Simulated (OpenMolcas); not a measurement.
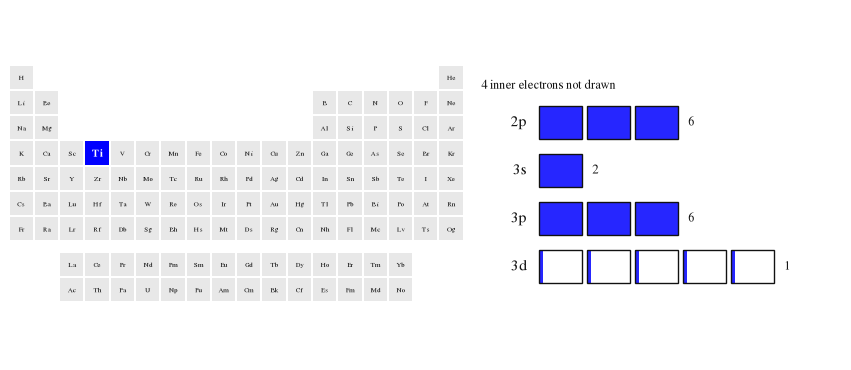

Figure 1. Left, the place of titanium in the periodic table; right, the outer shells of the leading configuration of the lowest level: a box for each of the 2l + 1 orbitals, shaded by the share of the shell that is filled, with the electron count at the right.

**Run report: Ti³⁺, multiconfigurational calculation**

System: Ti³⁺, among 6 point charges of −1 e at 2.12 Å, octahedron (Oh), whose field is part of the energies.
Method: state-averaged CASSCF, active space 1 electron in the shell 3d, basis ANO-RCC-VTZP, DKH2 scalar Hamiltonian, spin-orbit coupling by RASSI with atomic mean-field integrals (OpenMolcas).

Input file:
```
&GATEWAY
Coord
1

Ti 0.0 0.0 0.0
Basis=ANO-RCC-VTZP
Group=XYZ
NoMove
AngMom=0.0 0.0 0.0
AMFI
XField
3 Angstrom 0
2.120000 0.000000 0.000000 -1.000000
0.000000 2.120000 0.000000 -1.000000
0.000000 0.000000 2.120000 -1.000000
&SEWARD
&RASSCF
FileOrb=start.orb
Symmetry=1
Spin=2
nActEl=1 0 0
Inactive=3 6
Ras2=5 0
CIRoot=5 5 1
SDav=5
CIMx=300
Iter=120 100
PrWF=0.3
OrbListing=Nothing
MaxOrb=0
>>> COPY $Project.JobIph JOB001
&RASSI
NrOfJobIphs=1 5
1 2 3 4 5
IphNames
JOB001
EJob
SpinOrbit
DIPRint=1.0
SOCoupling=1000.0
Subsets=2
Property=9
'ANGMOM' 1 'ANGMOM' 2 'ANGMOM' 3 'MLTPL  1' 1 'MLTPL  1' 2 'MLTPL  1' 3
'AMFI' 1 'AMFI' 2 'AMFI' 3
SOProperty=3
'ANGMOM' 1 'ANGMOM' 2 'ANGMOM' 3
```

The file start.orb holds starting orbitals from an earlier step. A driver script formed the levels outside the program, from RASSI's spin-orbit matrix and the active-space energies, averaged over the components of each term or state.

Hardware: 1 thread of Intel Xeon @ 2.50GHz (Skylake/Cascade Lake), 12 GiB of memory available, shared host.

Run as:
```bash
OMP_NUM_THREADS=1 MOLCAS_MEM=1689 MOLCAS_PROJECT=a pymolcas a.inp > a.log  # once for each step of the input, in one work folder
```

Log (extracts):
```
--- SEWARD ---
Basis set label: TI.ANO-RCC...6S5P3D2F1G.

      Electronic valence basis set:
      ------------------
      Associated Effective Charge  22.000000 au
      Associated Actual Charge     22.000000 au
      Nuclear Model: Point charge

      Shell  nPrim  nBasis  Cartesian Spherical Contaminant
         s      21       6        X
         p      15       5        X
         d      10       3                 X
         f       6       2                 X
         g       4       1                 X
                  Relativistic Douglas-Kroll-Hess integrals:
                    - DKH order of Hamiltonian: 2
                    - DKH order of Properties : 0
                  Atomic mean-field integrals
--- RASSCF ---
Wave function specifications:
      -----------------------------

      Number of closed shell electrons          18
      Number of electrons in active shells       1
      Max number of holes in RAS1 space          0
      Max nr of electrons in RAS3 space          0
      Number of inactive orbitals                9
      Number of active orbitals                  5
      Number of secondary orbitals              45
      Spin quantum number                      0.5
      State symmetry                             1
Orbital specifications:
      -----------------------

      Symmetry species                           1   2
                                                ag  au
      Frozen orbitals                            0   0
      Inactive orbitals                          3   6
      Active orbitals                            5   0
      RAS1 orbitals                              0   0
      RAS2 orbitals                              5   0
      RAS3 orbitals                              0   0
      Secondary orbitals                        22  23
      Deleted orbitals                           0   0
      Number of basis functions                 30  29
      Number of CSFs                             5
      Number of root(s) required                 5
      Iter CI   SX   CI       RASSCF       Energy    max ROT     max BLB   max BLB  Level Ln srch  Step   QN
          iter iter root      energy       change     param      element    value   shift minimum  type update
 Nr of preliminary CI iterations:   1
        1   1   10    0  -855.49322533    0.00E+00   2.16E-01*   5  11 2 -2.33E-01*  0.31   0.00    SX    NO
        2   1    9    0  -855.57435560   -8.11E-02*  1.64E-02    3  11 1 -5.81E-02*  0.42   0.00    SX    NO
        3   1    8    0  -855.57646340   -2.11E-03*  5.81E-03    2  11 2  5.80E-03*  0.41   0.00    SX    NO
        4   1    7    0  -855.57653922   -7.58E-05* -8.49E-04    3  11 1 -2.03E-03*  0.41   0.00    SX    NO
        5   1    7    0  -855.57654332   -4.10E-06*  4.26E-04    3  11 1 -2.75E-04*  0.41   1.28    QN   YES
        6   1    5    0  -855.57654361   -2.92E-07* -7.83E-06    4   7 2 -2.81E-05   0.41   0.99    QN   YES
        7   1    4    0  -855.57654361   -9.96E-10  -1.51E-06    6  15 2  5.60E-06   0.41   1.14    QN   YES
      Convergence after  7 iterations
        8   1    4    0  -855.57654361   -4.16E-11  -1.51E-06    3  11 1  5.08E-07   0.41   1.14    QN   YES
      Natural orbitals and occupation numbers for root  1
      sym 1:   1.000000   0.000000   0.000000   0.000000   0.000000
      Natural orbitals and occupation numbers for root  2
      sym 1:   0.000000  -0.000000   0.000000   1.000000   0.000000
      Natural orbitals and occupation numbers for root  3
      sym 1:   0.000000   1.000000   0.000000   0.000000   0.000000
::    RASSCF root number  1 Total energy:   -855.58156881
::    RASSCF root number  2 Total energy:   -855.58156881
::    RASSCF root number  3 Total energy:   -855.58156881
::    RASSCF root number  4 Total energy:   -855.56900582
::    RASSCF root number  5 Total energy:   -855.56900582
--- RASSI ---
SPIN-FREE ENERGIES:
  (Shifted by EMIN (a.u.) =       -855.5815688131)

 SF State       Relative EMIN(au)   Rel lowest level(eV)    D:o, cm**(-1)      L_eff

     1             0.0000000000        0.0000000000              0.0000         2.0
     2             0.0000000000        0.0000000000              0.0000         2.0
     3             0.0000000000        0.0000000000              0.0000         2.0
     4             0.0125629957        0.3418565271           2757.2588         2.0
     5             0.0125629957        0.3418565271           2757.2588         2.0
     Dipole printing threshold changed to   1.00000000E+00
Eigenvalues of complex Hamiltonian:
   -----------------------------------
  (Shifted by EMIN (a.u.) =       -855.5815688131)

 SO State       Relative EMIN(au)   Rel lowest level(eV)    D:o, cm**(-1)     J-value

     1            -0.0003893426        0.0000000000              0.0000         1.6
     2            -0.0003893426        0.0000000000              0.0000         1.6
     3            -0.0003893426        0.0000000000              0.0000         1.3
     4            -0.0003893426        0.0000000000              0.0000         1.3
     5             0.0006711872        0.0288584861            232.7594         2.0
     6             0.0006711872        0.0288584861            232.7594         2.0
     7             0.0126167446        0.3539136609           2854.5062         2.2
     8             0.0126167446        0.3539136609           2854.5062         2.2
     9             0.0126167446        0.3539136609           2854.5062         1.2
    10             0.0126167446        0.3539136609           2854.5062         1.2
Weights of the five most important spin-orbit-free states for each spin-orbit state.

 SO State  Total energy (au)           Spin-free states, spin, and weights
 -------------------------------------------------------------------------------------------------------
    1        -0.000389       3 0.5  0.6625    1 0.5  0.1764    2 0.5  0.1570    5 0.5  0.0030    4 0.5  0.0011
    2        -0.000389       2 0.5  0.5734    3 0.5  0.2303    1 0.5  0.1922    5 0.5  0.0030    4 0.5  0.0012
    3        -0.000389       1 0.5  0.4636    3 0.5  0.4343    2 0.5  0.0980    4 0.5  0.0029    5 0.5  0.0012
    4        -0.000389       2 0.5  0.4993    1 0.5  0.4957    4 0.5  0.0031    5 0.5  0.0010    3 0.5  0.0008
    5         0.000671       2 0.5  0.3333    3 0.5  0.3333    1 0.5  0.3333    4 0.5  0.0000    5 0.5  0.0000
    6         0.000671       1 0.5  0.3333    2 0.5  0.3333    3 0.5  0.3333    5 0.5  0.0000    4 0.5  0.0000
    7         0.012617       5 0.5  0.9959    3 0.5  0.0021    2 0.5  0.0021    1 0.5  0.0000    4 0.5  0.0000
    8         0.012617       5 0.5  0.9959    3 0.5  0.0021    2 0.5  0.0021    1 0.5  0.0000    4 0.5  0.0000
    9         0.012617       4 0.5  0.9959    1 0.5  0.0028    2 0.5  0.0007    3 0.5  0.0007    5 0.5  0.0000
   10         0.012617       4 0.5  0.9959    1 0.5  0.0028    2 0.5  0.0007    3 0.5  0.0007    5 0.5  0.0000
 -------------------------------------------------------------------------------------------------------
```

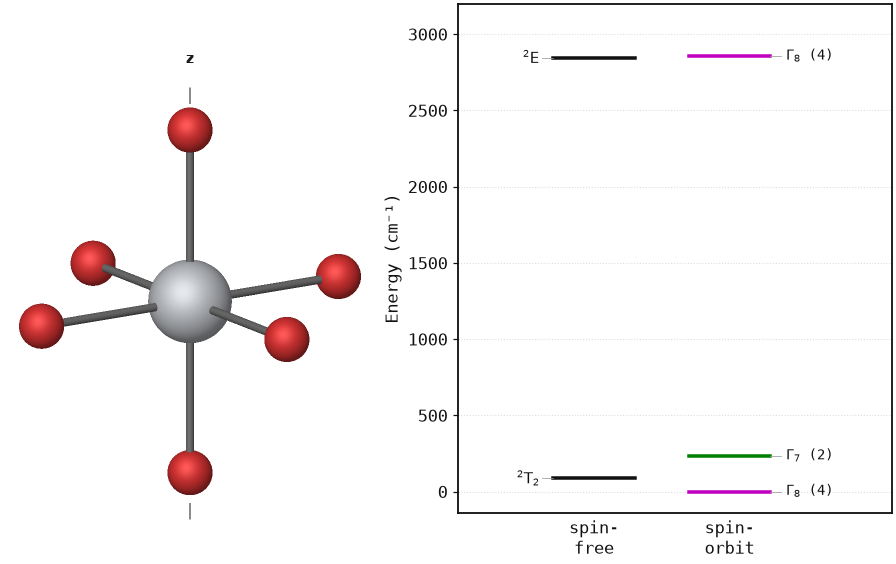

Figure 2. Ti³⁺ (3d) among 6 point charges of −1 e at 2.12 Å, arranged as: octahedron (Oh), with its levels. Labels give the representation in O, Td, D4 or D3 as the site allows (double group for half-integer spin) where it could be assigned and, in brackets, the degeneracy; spin-free states, where drawn, share the zero of the spin-orbit levels. The ground level is Γ₈, 4-fold degenerate, 100 % from states of spin multiplicity 2. The next level lies at 233 cm⁻¹ (Γ₇). The lowest spin-free state is ²T₂, from the free-ion D term; of the same spin there follows at 2,760 cm⁻¹ (²E) above it. A ligand-field fit to the spin-free states gives |10Dq| = 2,760 cm⁻¹.

Results in brief:

- outcome: converged
- energy of the lowest spin-free term: −855.58157 hartree
- energy of the lowest spin-orbit level: −855.58196 hartree
- largest spread among components of a term: 0.0 cm⁻¹
- wall time: 2.7 s

Remarks:

Caveats: point charges lack covalency, field too small at true ligand charges.
